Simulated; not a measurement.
# BaIrO3 (Pm-3m): following an unstable mode

Aim: this structure of BaIrO3 (Pm-3m) is to be tested for unstable modes, and one is followed downhill.

Program: an electronic-structure code. Level of theory: DFT PBEsol, scalar-relativistic, plane waves, PAW; PAW set soft_1. Results are calculated unless marked as measured.

## Step 1: Starting point

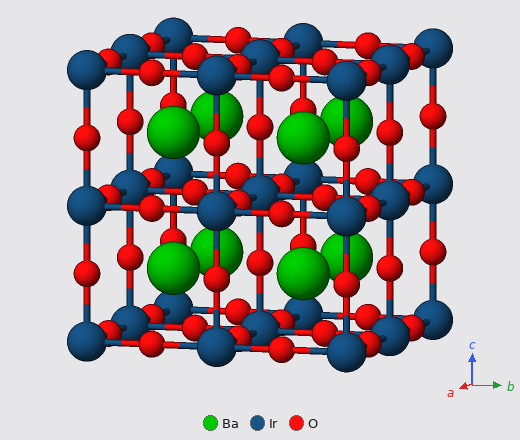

Start, viewed slightly off an axis; barium green, iridium blue, oxygen red. 2×2×2 cells are drawn. Some periodic images of atoms are drawn too.

Coordinates:

```cif
data_structure
_symmetry_space_group_name_H-M 'Pm-3m'
_symmetry_Int_Tables_number 221
_cell_length_a 4.0010
_cell_length_b 4.0010
_cell_length_c 4.0010
_cell_angle_alpha 90.000
_cell_angle_beta 90.000
_cell_angle_gamma 90.000
_cell_volume 64.05
loop_
_atom_site_label
_atom_site_type_symbol
_atom_site_symmetry_multiplicity
_atom_site_Wyckoff_symbol
_atom_site_fract_x
_atom_site_fract_y
_atom_site_fract_z
_atom_site_occupancy
Ba1 Ba 1 b 0.50000 0.50000 0.50000 1
Ir1 Ir 1 a 0.00000 0.00000 0.00000 1
O1 O 3 d 0.50000 0.00000 0.00000 1
```

## Step 2: Phonons on a q mesh

The cell comes from relaxations at this level that are not shown. Stability and thermal properties need the whole zone. Linear response on a 4×4×4 q mesh gives force constants as far as a supercell of that size would.

input.yaml

```yaml
crystal:
  lattice:
    - [4.0010295742, 0.0, 0.0]
    - [0.0, 4.0010295742, 0.0]
    - [0.0, 0.0, 4.0010295742]
  atoms:
    - { symbol: Ba, position: [0.5, 0.5, 0.5] }
    - { symbol: Ir, position: [0.0, 0.0, 0.0] }
    - { symbol: O, position: [0.5, 0.0, 0.0] }
    - { symbol: O, position: [0.0, 0.5, 0.0] }
    - { symbol: O, position: [0.0, 0.0, 0.5] }
kpoints:
  mp_grid: { grid: [12, 12, 12] }
hamiltonian:
  xc: pbesol
  pseudopotentials: { kind: paw, paw: { folder: soft_1 }, xc_functional: pbe }
scf:
  occupations: { method: methfessel_paxton, width: 0.2 }
output:
  eigenvalues: true
phonons:
  method: dfpt
  qmesh: [4, 4, 4]
  temperatures: { t_max: 1000, t_step: 50 }
  qpath:
    path:
      - [[0.0, 0.0, 0.0], [0.0, 0.5, 0.0], [0.5, 0.5, 0.0], [0.0, 0.0, 0.0], [0.5, 0.5, 0.5], [0.0, 0.5, 0.0]]
      - [[0.5, 0.5, 0.5], [0.5, 0.5, 0.0]]
    npoints: 10
```

Run with:

```console
dft run input.yaml --threads 4 --pin off --max-ram 10240MiB --backend cpu --events-out ev --progress --plain --runs-dir out
```

Numbers of over 12 decimals in the logs are rounded to 6 here.

The program printed:

```text
Engine: dft, x86_64-unknown-linux-gnu
Pseudopotentials: kind: paw
Pseudopotential: Ba, paw, valence charge 10, recommended cutoff 420 eV (normal), soft_1/Ba.paw
Pseudopotential: Ir, paw, valence charge 17, recommended cutoff 420 eV (normal), soft_1/Ir.paw
Pseudopotential: O, paw, valence charge 6, recommended cutoff 420 eV (normal), soft_1/O.paw
Functional definition: PBEsol
  exchange = pbesol_x
  correlation = pbesol_c
Crystal: 5 atoms, lattice volume = 64.049 Å³
Basis set: ecut = 420 eV, 1237 PW (Γ), exchange–correlation on 54×54×54 points (8 copies of the dense FFT grid, shifted against one another)
Bands: 28, of which v1, the nominal top of the filled ones, is band 23 counted from 1 (22 counted from 0)
Symmetry: 48 space group operations
k-points: 84 of 1728
Non-local potential: Ba, projectors of the file, l = 0: 3, l = 1: 2, l = 2: 2, l = 3: 2
Non-local potential: Ir, projectors of the file, l = 0: 3, l = 1: 2, l = 2: 2, l = 3: 1
Non-local potential: O, projectors of the file, l = 0: 2, l = 1: 2, l = 2: 1
PAW form: soft (Blöchl's): semilocal exchange-correlation on the pseudo side does not see the compensation charge
PAW frozen core: Ba, regenerated for the run's functional, and the local potential with it (the file was generated under x = pbe(κ = 0.804, μ = 0.219515), c = pbe(β = 0.066725))
PAW frozen core: Ir, regenerated for the run's functional, and the local potential with it (the file was generated under x = pbe(κ = 0.804, μ = 0.219515), c = pbe(β = 0.066725))
PAW frozen core: O, regenerated for the run's functional, and the local potential with it (the file was generated under x = pbe(κ = 0.804, μ = 0.219515), c = pbe(β = 0.066725))
PAW one-centre angular grid: Ba, 194 points (default); XC on 64 Gauss nodes
PAW one-centre angular grid: Ir, 590 points (default); XC on 64 Gauss nodes
PAW one-centre angular grid: O, 110 points (default); XC on 64 Gauss nodes
Initial density: superposition of atomic densities (chi_scale 0.1, normalization cell, long waves kept (reshape's long-wave potential 0.00 eV rms))
Initial wavefunctions: pseudopotential atomic-orbital guess
Functional: x = pbesol(κ = 0.804, μ = 0.123457), c = pbesol(β = 0.046)
SCF iter   1: F=—  HF=-19347.700829 eV  |F-HF|=—  |Δ(HF+E_count)|=         —  Δρ=8.90e-2  dr2=5.47e0  ethr=3.10e-3  ⟨swp⟩=8.0  Hψ=11763  notcnv=0
preconditioner: auto → Kerker (q_TF=auto, 2.572 Å⁻¹)  [metal: Δε(μ)=0.022 eV  Ē_g=11.835 eV  σ=0.200 eV  W_gap=0.09  n_scr=18 (ndim 8)  ℏωp=27.4 eV  f_vac=0.000  D(μ)=3.44/eV (n_scr^D=26)]
SCF iter   2: F=—  HF=-19346.726780 eV  |F-HF|=—  |Δ(HF+E_count)|=   9.74e-1  S|Δr|=    0.00e0  Δρ=4.78e-2  dr2=2.13e0  ethr=3.10e-3  ⟨swp⟩=2.8  Hψ=4336  notcnv=0  defer=56
SCF iter   3: F=—  HF=-19346.107598 eV  |F-HF|=—  |Δ(HF+E_count)|=   6.19e-1  S|Δr|=    0.00e0  Δρ=1.17e-2  dr2=2.35e-1  ethr=3.10e-3  ⟨swp⟩=3.1  Hψ=4448  notcnv=0  defer=56
SCF iter   4: F=—  HF=-19346.021031 eV  |F-HF|=—  |Δ(HF+E_count)|=   8.66e-2  S|Δr|=    0.00e0  Δρ=5.01e-3  dr2=2.05e-2  ethr=5.23e-4  ⟨swp⟩=2.6  Hψ=4560  notcnv=0  defer=44
SCF iter   5: F=—  HF=-19346.014512 eV  |F-HF|=—  |Δ(HF+E_count)|=   6.52e-3  S|Δr|=    0.00e0  Δρ=9.24e-4  dr2=4.45e-4  ethr=4.56e-5  ⟨swp⟩=2.0  Hψ=3522  notcnv=0  defer=44
SCF iter   6: F=—  HF=-19346.014614 eV  |F-HF|=—  |Δ(HF+E_count)|=   1.02e-4  S|Δr|=    0.00e0  Δρ=2.06e-4  dr2=2.60e-5  ethr=9.89e-7  ⟨swp⟩=2.3  Hψ=3707  notcnv=0  defer=44
SCF iter   7: F=—  HF=-19346.014629 eV  |F-HF|=—  |Δ(HF+E_count)|=   1.47e-5  S|Δr|=    0.00e0  Δρ=4.84e-5  dr2=1.85e-6  ethr=5.77e-8  ⟨swp⟩=2.0  Hψ=3617  notcnv=0  defer=44
SCF iter   8: F=—  HF=-19346.014631 eV  |F-HF|=—  |Δ(HF+E_count)|=   1.46e-6  S|Δr|=    0.00e0  Δρ=1.40e-5  dr2=1.57e-7  ethr=4.10e-9  ⟨swp⟩=2.2  Hψ=3384  notcnv=0  defer=44
SCF iter   9: F=—  HF=-19346.014631 eV  |F-HF|=—  |Δ(HF+E_count)|=   7.35e-8  S|Δr|=    0.00e0  Δρ=1.91e-6  dr2=1.45e-9  ethr=3.49e-10  ⟨swp⟩=2.1  Hψ=3577  notcnv=0  defer=44
SCF iter  10: F=—  HF=-19346.014631 eV  |F-HF|=—  |Δ(HF+E_count)|=  8.15e-10  S|Δr|=    0.00e0  Δρ=3.94e-7  dr2=5.30e-11  ethr=3.23e-12  ⟨swp⟩=2.3  Hψ=3859  notcnv=0  defer=44
SCF iter  11: F=-19346.014631 eV  HF=-19346.014631 eV  |F-HF|=3.64e-12  |Δ(HF+E_count)|=  5.09e-11  S|Δr|=    0.00e0  Δρ=5.85e-8  dr2=1.48e-12  ethr=1.00e-12  ⟨swp⟩=10.7  Hψ=12741  notcnv=0
SCF 1 converged in 11 iterations: F = -19346.014631 eV  dr2 = 1.48e-12
  greatest PAW one-centre occupation: 1.000 electrons in one spin orbital (limit 2), on the Ir atom at site 1 (counted from 0), in its partial waves of l = 0
phonons: the bands overlap, so this run is a metal and interpolates without the dipole-dipole term. If the crystal is really an insulator or semiconductor, its LO-TO splitting is missing
NSCF: frozen V_eff on 84 k-points
WARN: eigensolver did not converge (k=16): 1 band(s) unlocked after 20 sweeps at ethr=1.58e-12 eV (storage-precision floor; scheduled 1.00e-12 eV) (lowest unlocked band 27, counted from 0; max residual 1.29e-5 eV among the unlocked bands, 1.29e-5 eV over every band; other slots of this pass that fall short are told together in one closing line; warning suppressed until the next SCF loop or pass starts)
WARN: eigensolver did not converge in 9 slots of this pass, the one above among them; of largest residual over every band (k=25): 1 band(s) unlocked (lowest unlocked band 27, counted from 0; max residual 3.52e-3 eV among the unlocked bands, 3.52e-3 eV over every band); of lowest unlocked band (k=16): band 27
NSCF: frozen V_eff on 343 k-points
DFPT response loops at q = (0, 0, 0) (fractional): preconditioner auto → Kerker (q_TF=auto, 2.572 Å⁻¹) (partly filled bands, converged f_vac=0.000); β = 1.00, the filter's whole step (`scf.mixing.beta` (0.50) is not read by the response loops under this deck's `scf.mixing.preconditioner`; to damp them name `kerker` or `kerker_dos`, under which they read `scf.mixing.beta`, and type it under 1.00, their step now; both keys bind the ground state too); Broyden in place of MSR1
NSCF: frozen V_eff on 1176 k-points
DFPT response loops at q = (0, 0, 0.25) (fractional): mixed as the last ones told, above
NSCF: frozen V_eff on 686 k-points
DFPT response loops at q = (0, 0, -0.5) (fractional): mixed as the last ones told, above
NSCF: frozen V_eff on 2016 k-points
DFPT response loops at q = (0, 0.25, 0.25) (fractional): mixed as the last ones told, above
NSCF: frozen V_eff on 1176 k-points
DFPT response loops at q = (0, 0.25, -0.5) (fractional): mixed as the last ones told, above
NSCF: frozen V_eff on 686 k-points
DFPT response loops at q = (0, -0.5, -0.5) (fractional): mixed as the last ones told, above
NSCF: frozen V_eff on 3456 k-points
DFPT response loops at q = (0.25, 0.25, 0.25) (fractional): mixed as the last ones told, above
NSCF: frozen V_eff on 2016 k-points
DFPT response loops at q = (0.25, 0.25, -0.5) (fractional): mixed as the last ones told, above
NSCF: frozen V_eff on 1176 k-points
DFPT response loops at q = (0.25, -0.5, -0.5) (fractional): mixed as the last ones told, above
NSCF: frozen V_eff on 686 k-points
DFPT response loops at q = (-0.5, -0.5, -0.5) (fractional): mixed as the last ones told, above
SCF converged after 11 iterations
Stability not checked: this state was not tested for a lower state beside it, because cold or Methfessel-Paxton smearing, or corrected tetrahedra, fill the levels in a way that the test cannot read (fill_not_monotonic; see scf.lower_state_search)
Free energy (F): -19346.014631 eV
Harris-Foulkes:  -19346.014631 eV  (|F-HF|=3.64e-12)
Internal energy: -19346.017117 eV  (E = F + TS)
E sigma→0 (E₀):  -19346.015252 eV
Entropy (-TS):   0.002487 eV (0.497 meV/atom)
Fermi energy:    13.943073 eV
--- Per-component energies (eV) ---
  E_band       = -192.308421
  E_kinetic    = 1204.497725
  E_local      = -3092.459383  (includes V_loc(G=0)·N_el)
  E_nonlocal   = 447.264294
  E_hartree    = 1179.539645
  E_xc         = -637.394120
  E_vxc        = -656.487924  (∫ρ·V_xc dr)
  E_paw        = -14710.376357  (= ΣΔE_a)
  E_vpaw       = -454.205274  (= ΣTr[D̂ρ^β])
  E_aug_tail   = 0.002836  (compensation charges beyond the density's cutoff)
  E_ewald      = -3737.614408
  E_core_change = 0.522649  (= ΣΔE_core)
  E_smearing   = 0.002487  (= −TS)
  E_closure    = 0.000000  (closes the sum)
  Σ components = -19346.014631   (vs F -19346.014631, Δ=0.00e0)
--- Band table (eV; the first three rows and the last of 84) ---
  k-point 0: bands = [... 19 lower, 10.7260, 11.5143, 11.5143, 11.5143, 13.5435, 13.5435, 17.2059, 17.2059, ... 1 higher]
  k-point 1: bands = [... 19 lower, 11.0884, 11.2509, 11.6644, 11.6644, 13.5441, 13.9821, 17.3326, 17.3396, ... 1 higher]
  k-point 2: bands = [... 19 lower, 11.1187, 11.1187, 12.1853, 12.1853, 13.5455, 14.7701, 17.6802, 17.7163, ... 1 higher]
  k-point 83: bands = [... 19 lower, 11.8811, 14.6927, 14.6927, 14.6927, 18.6705, 18.6705, 18.6705, 19.7131, ... 1 higher]
--- Phonons (Γ-DFPT): 4 representative perturbations + reference (Σ response iterations 12) ---
  ASR residual: 2.778e-5 → 0.000e0 eV/Å²; symmetrization residual: 5.320e-6 eV/Å²
  ASR residual per site (eV/Å²): 8.81e-6 3.60e-6 2.78e-5 2.78e-5 2.78e-5
  Γ frequencies (cm⁻¹): 0.00 0.00 0.00 48.08 48.08 48.08 78.77 78.77 78.77 125.80 125.80 125.80 559.28 559.28 559.28
--- Phonons (arbitrary-q DFPT): 10 irreducible q on the 4×4×4 mesh ---
  q = [0.0000, 0.0000, 0.0000] (star 1, of the zone-centre solve; hermiticity 6.20e-7, symmetrization 1.88e-13): -0.00 -0.00 0.00 48.08 48.08 48.08 78.77 78.77 78.77 125.80 125.80 125.80 559.28 559.28 559.28
  q = [0.0000, 0.0000, 0.2500] (star 6, 9 solved perturbations in 4536 linear systems a pass and spin channel, the states on 588 of 1728 k-point pairs; hermiticity 4.45e-7, symmetrization 3.77e-13): -68.27 -68.27 63.61 63.61 83.70 92.08 92.08 100.87 121.58 121.58 138.01 187.51 558.54 558.54 641.54
  q = [0.0000, 0.0000, -0.5000] (star 3, 9 solved perturbations in 2646 linear systems a pass and spin channel, the states on 343 of 1728 k-point pairs; hermiticity 3.64e-7, symmetrization 1.27e-11): -142.64 -142.64 79.21 97.34 97.34 113.81 113.81 116.20 116.20 130.69 176.75 225.96 558.01 558.01 708.71
  q = [0.0000, 0.2500, 0.2500] (star 12, 9 solved perturbations in 7686 linear systems a pass and spin channel, the states on 1008 of 1728 k-point pairs; hermiticity 4.98e-7, symmetrization 8.22e-14): -109.17 -30.64 8.86 68.42 84.94 100.77 101.49 119.33 119.93 149.43 160.44 219.11 557.50 638.40 648.75
  q = [0.0000, 0.2500, -0.5000] (star 12, 15 solved perturbations on 588 of 1728 k-point pairs; hermiticity 6.58e-7, symmetrization 1.28e-11): -178.66 -129.70 61.13 64.91 87.33 95.09 106.96 124.96 130.00 173.59 194.20 230.15 556.79 637.30 707.94
  q = [0.0000, -0.5000, -0.5000] (star 3, 9 solved perturbations in 2646 linear systems a pass and spin channel, the states on 343 of 1728 k-point pairs; hermiticity 8.11e-7, symmetrization 1.26e-11): -175.27 -108.10 -108.10 -58.68 -58.68 92.18 121.27 121.27 150.59 212.54 212.54 247.49 556.29 703.44 718.95
  q = [0.2500, 0.2500, 0.2500] (star 8, 4 solved perturbations in 4536 linear systems a pass and spin channel, the states on 1728 of 1728 k-point pairs; hermiticity 8.12e-8, symmetrization 2.89e-13): -129.44 -84.77 -84.77 90.97 91.35 91.35 129.70 129.70 160.64 160.64 174.25 220.12 633.86 646.64 646.64
  q = [0.2500, 0.2500, -0.5000] (star 12, 9 solved perturbations in 7686 linear systems a pass and spin channel, the states on 1008 of 1728 k-point pairs; hermiticity 3.77e-7, symmetrization 1.20e-11): -184.11 -168.93 -95.36 91.04 94.41 107.00 127.77 141.55 162.09 190.01 197.98 211.34 633.57 639.85 705.08
  q = [0.2500, -0.5000, -0.5000] (star 6, 9 solved perturbations in 4536 linear systems a pass and spin channel, the states on 588 of 1728 k-point pairs; hermiticity 4.25e-7, symmetrization 1.03e-11): -188.44 -170.59 -170.59 89.55 89.55 104.94 131.99 131.99 187.43 204.67 218.15 218.15 633.56 702.97 713.56
  q = [-0.5000, -0.5000, -0.5000] (star 1, 4 solved perturbations in 931 linear systems a pass and spin channel, the states on 343 of 1728 k-point pairs; hermiticity 8.32e-8, symmetrization 1.00e-11): -190.92 -190.92 -190.92 115.66 115.66 115.66 162.92 162.92 162.92 228.67 228.67 228.67 690.11 718.80 718.80
  sum rule: each row above includes the acoustic sum rule's correction from the zone centre's row sums; it moved no ω² by more than (0.69 cm⁻¹)²
  mesh force constants: q→R imaginary residual 1.07e-18; ASR residual 2.778e-5 → 0.000e0 eV/Å²; symmetrization residual 1.776e-14 eV/Å²
  interpolated dispersion: 62 rows × 15 modes
  density of states and harmonic sums: on the 16×16×16 q-mesh, interpolated from the force constants of a 4×4×4 supercell (no non-analytic term)
  largest difference from the sums on the solved wave vectors: F 5.94e-3 eV, S 1.60e-5 and C_V 1.01e-5 eV/K
  zero-point energy: 0.195508 eV/cell   skipped modes (ω ≤ 0): 404, of them read as no rigid motion or as one in doubt: 401 (2.460e0 modes/cell left out, lowest -191.24 cm⁻¹)   left out of the sums: 1.64e-1 of the cell's modes: C_V's classical limit lies that fraction below 3 k_B per atom; for a crystal, a wire or a layer, F and S can be off by more, and a phonons.interpolated_qmesh denser along its periods is the remedy for the sampling
```

The job ended after 20 min (4 threads of Intel Xeon Platinum 8559C (Emerald Rapids), shared host; peak memory 6.1 GiB; 76 min of CPU time).

In the SCF lines HF is the Harris–Foulkes energy and dr2 the Hartree energy of the density residual, in eV; the loop may stop once dr2 is under the threshold and the program's other checks hold. Hψ counts applications of the Hamiltonian.

This run has no spin polarisation, although Ir can carry a moment.

Numbers from this step:

```
volume per atom                                         : 12.81 Å³
gap on the k-mesh                                       : 0 eV
sum-rule residual before enforcement                    : 2.78e-5 eV/Å²
lowest frequency on the path                            : -191.2 cm⁻¹
point group                                             : m-3m
highest frequency on the path or at a solved wavevector : 719 cm⁻¹
highest optical mode at the zone centre (no LO-TO term) : 559.3 cm⁻¹
lowest optical zone-centre mode                         : 48.08 cm⁻¹
lowest mode on the q mesh (acoustic modes at Γ apart)   : -190.9 cm⁻¹
```

Frequencies (cm⁻¹) solved at each irreducible wavevector; negative means imaginary. Frequencies by wavevector, by row:

| q in reciprocal lattice units | star | mode 1 | mode 2 | mode 3 | mode 4 | mode 13 | mode 14 | mode 15 |
| --- | --- | --- | --- | --- | --- | --- | --- | --- |
| 0 0 0 | 1 | 0 | 0 | 0 | 48.1 | 559.3 | 559.3 | 559.3 |
| 0 0 0.25 | 6 | -68.3 | -68.3 | 63.6 | 63.6 | 558.5 | 558.5 | 641.5 |
| 0 0 -0.5 | 3 | -142.6 | -142.6 | 79.2 | 97.3 | 558 | 558 | 708.7 |
| 0 0.25 0.25 | 12 | -109.2 | -30.6 | 8.9 | 68.4 | 557.5 | 638.4 | 648.8 |
| 0 0.25 -0.5 | 12 | -178.7 | -129.7 | 61.1 | 64.9 | 556.8 | 637.3 | 707.9 |
| 0 -0.5 -0.5 | 3 | -175.3 | -108.1 | -108.1 | -58.7 | 556.3 | 703.4 | 719 |
| 0.25 0.25 0.25 | 8 | -129.4 | -84.8 | -84.8 | 91 | 633.9 | 646.6 | 646.6 |
| 0.25 0.25 -0.5 | 12 | -184.1 | -168.9 | -95.4 | 91 | 633.6 | 639.9 | 705.1 |
| 0.25 -0.5 -0.5 | 6 | -188.4 | -170.6 | -170.6 | 89.5 | 633.6 | 703 | 713.6 |
| -0.5 -0.5 -0.5 | 1 | -190.9 | -190.9 | -190.9 | 115.7 | 690.1 | 718.8 | 718.8 |

Interpolated from a 4×4×4 q mesh. The phonon branches at the labelled points (cm⁻¹):

| point | branch 1 | branch 2 | branch 3 | branch 4 | branch 12 | branch 13 | branch 14 | branch 15 |
| --- | --- | --- | --- | --- | --- | --- | --- | --- |
| Γ | 0 | 0 | 0 | 48 | 126 | 559 | 559 | 559 |
| X | -143 | -143 | 79 | 97 | 226 | 558 | 558 | 709 |
| M | -175 | -108 | -108 | -59 | 248 | 556 | 703 | 719 |
| Γ | 0 | 0 | 0 | 48 | 126 | 559 | 559 | 559 |
| R | -191 | -191 | -191 | 116 | 229 | 690 | 719 | 719 |
| X | -143 | -143 | 79 | 97 | 226 | 558 | 558 | 709 |
| jump to R | -191 | -191 | -191 | 116 | 229 | 690 | 719 | 719 |
| M | -175 | -108 | -108 | -59 | 248 | 556 | 703 | 719 |

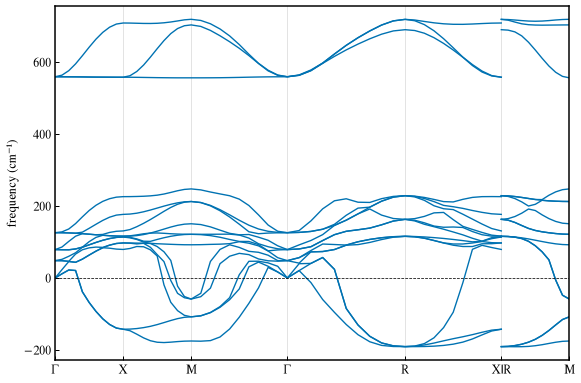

Phonon branches along the path.

Symmetry leaves 10 wavevectors to solve. The lowest mode among them, the acoustic zeros apart, lies at q = (-0.5, -0.5, -0.5) and is imaginary, 190.9i cm⁻¹, so the energy falls along it.

## Step 3: The mode frozen in, largest atomic shift 0 Å

The mode followed lies at q = (-0.5, -0.5, -0.5) with frequency 190.9i cm⁻¹ and is 3-fold degenerate, the softest among the wavevectors solved. At small amplitude the distorted cell has space group no. 167 by a symmetry search on the positions. The undistorted cell that holds it gives the zero of energy on the same k mesh.

System of this step: BaIrO3. The structure is cubic, space group Pm-3m (No. 221). Conventional cell: a = 4.001 Å, b = 4.001 Å, c = 4.001 Å, α = 90.00°, β = 90.00°, γ = 90.00°. Nearest to Ba lie 12 O at 2.83 Å. Nearest to Ir lie 6 O at 2.00 Å. Nearest to O lie 2 Ir at 2.00 Å and 4 Ba at 2.83 Å. Farther neighbours and most contacts between anions are not listed.

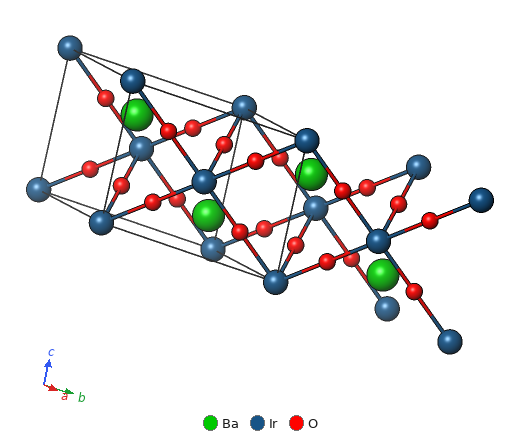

The cell of this step (barium green, iridium blue, oxygen red). 1×2×1 cells are drawn. Some periodic images of atoms are drawn too.

input.yaml

```yaml
crystal:
  lattice:
    - [4.0010295742, 4.0010295742, 0.0]
    - [4.0010295742, 0.0, 4.0010295742]
    - [4.0010295742, 0.0, -4.0010295742]
  atoms:
    - { symbol: Ba, position: [0.5, 0.25, 0.75] }
    - { symbol: Ba, position: [0.5, 0.75, 0.25] }
    - { symbol: Ir, position: [0.0, 0.0, 0.0] }
    - { symbol: Ir, position: [0.0, 0.5, 0.5] }
    - { symbol: O, position: [0.0, 0.25, 0.25] }
    - { symbol: O, position: [0.0, 0.75, 0.75] }
    - { symbol: O, position: [0.5, 0.75, 0.75] }
    - { symbol: O, position: [0.5, 0.25, 0.25] }
    - { symbol: O, position: [0.0, 0.25, 0.75] }
    - { symbol: O, position: [0.0, 0.75, 0.25] }
kpoints:
  mp_grid: { grid: [10, 10, 10] }
hamiltonian:
  xc: pbesol
  pseudopotentials: { kind: paw, paw: { folder: soft_1 }, xc_functional: pbe }
scf:
  occupations: { method: methfessel_paxton, width: 0.2 }
output:
  forces: true
  stress: true
  eigenvalues: true
```

The program printed:

```text
[...]
Crystal: 10 atoms, lattice volume = 128.099 Å³
Basis set: ecut = 420 eV, 2445 PW (Γ), exchange–correlation on 80×80×80 points (8 copies of the dense FFT grid, shifted against one another)
Bands: 55, of which v1, the nominal top of the filled ones, is band 45 counted from 1 (44 counted from 0)
Symmetry: 96 space group operations
[...]
k-points: 47 of 1000
[...]
k-point 0: bands = [... 41 lower, 11.8805, 11.8805, 13.5555, 13.5555, 14.6980, 14.6980, 14.6980, 17.2038, ... 6 higher]
  k-point 1: bands = [... 41 lower, 11.8056, 11.8481, 13.8212, 13.8212, 14.6265, 14.6320, 14.6320, 17.3443, ... 6 higher]
  k-point 2: bands = [... 41 lower, 11.8691, 11.8691, 14.4160, 14.4411, 14.4411, 14.4543, 14.4543, 17.7340, ... 6 higher]
  k-point 46: bands = [... 41 lower, 13.0278, 13.7683, 13.7928, 13.8183, 13.9198, 14.4195, 14.6250, 17.4505, ... 6 higher]
[key lines of the parts left out:]
SCF converged after 9 iterations
Free energy (F): -38692.028711 eV
Fermi energy:    13.941178 eV
P = ⅓ Tr σ = 0.1594 GPa (1.594 kbar)
```

It took 3.3 s on 4 threads; peak memory 0.7 GiB.

Numbers from this step:

| Property | Result |
| --- | --- |
| pressure | 0.1594 GPa |
| energy from the undistorted cell | 0 meV/atom |

The run ends at a pressure of 0.16 GPa.

(Continued in part 2 of 3.)

[Logs are printed without paths, hosts, clocks, repeated set-up lines and the standing remarks that a program may print on its own settings, such as how far it seeks lower states.]

[Hosts, paths, dates, database ids (printed as entryN), source tags and the programs' standing remarks are cut or masked in the printed files.]
